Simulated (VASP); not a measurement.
System: WC.

```yaml
crystal:
  lattice:
    - [2.90050, 0.00000, 0.00000]
    - [-1.45025, 2.51191, 0.00000]
    - [0.00000, 0.00000, 2.82900]
  atoms:
    - { symbol: W, position: [0.00000, 0.00000, 0.00000] }
    - { symbol: C, position: [0.66667, 0.33333, 0.50000] }
```

Space group P-6m2.

Method: VASP Kohn-Sham DFT of a periodic cell, PBEsol, VASP PAW PBE potentials, recommended in VASP.

**What will maps of the valence pseudo-density and electron localisation function show?**

W–C (2.19 Å): the density is about 0.68 e/Å³ at the midpoint; the ELF peaks at about 0.80 in the valence shell of C, 0.7 Å from its nucleus, and is about 0.35 at the midpoint.
W–W (2.83 Å): ρ is about 0.37 e/Å³ halfway; the ELF is about 0.30 at the midpoint.

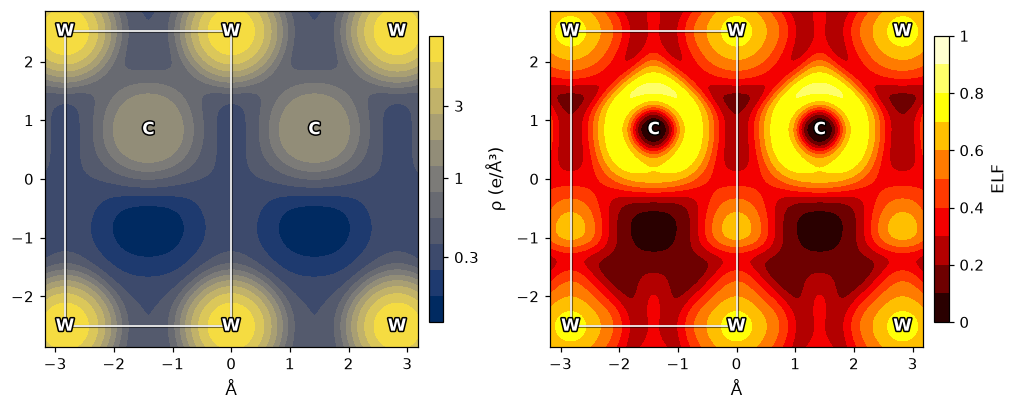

Computed valence pseudo-density and electron localisation function on the (110) plane of the conventional cell, in this order. 

In a PAW calculation such maps are meaningful between the atoms, not at the nuclei.

Time and hardware: the PBEsol single point behind this (2 atoms in its input) took 36 s of wall time on one MPI rank of AMD EPYC 7571. The command was `mpirun -np 1 vasp_std > vasp.out`. The host was shared with other jobs.
